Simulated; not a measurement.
# Electron bands of ZrB₂

ZrB₂ (space group P6/mmm, No. 191), with a = 3.170 Å and c = 3.533 Å. These bands were calculated with the PBE functional (a plane-wave cutoff of 420 eV and 18 × 18 × 12 k-points). Dots are the computed points. Zero is the Fermi level.

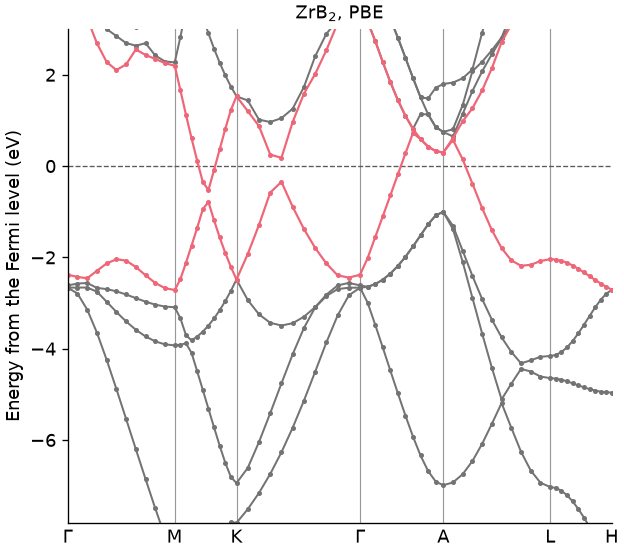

There is no gap: two bands pass through the Fermi level on the path. The lowest of them runs from −2.72 eV at M to 0.72 eV between A and Γ (about 36 % of the way from A). Another, higher up, runs from −0.53 eV between K and M (about 45 % of the way from K) to 4.05 eV at H.

The run (SCF, bands and DOS, PBE, ZrB2, 3 atoms, k-mesh 18×18×12, cutoff 420 eV, dense mesh 24×24×16) took 10 s on 2 threads of Arm Neoverse V1, shared host.
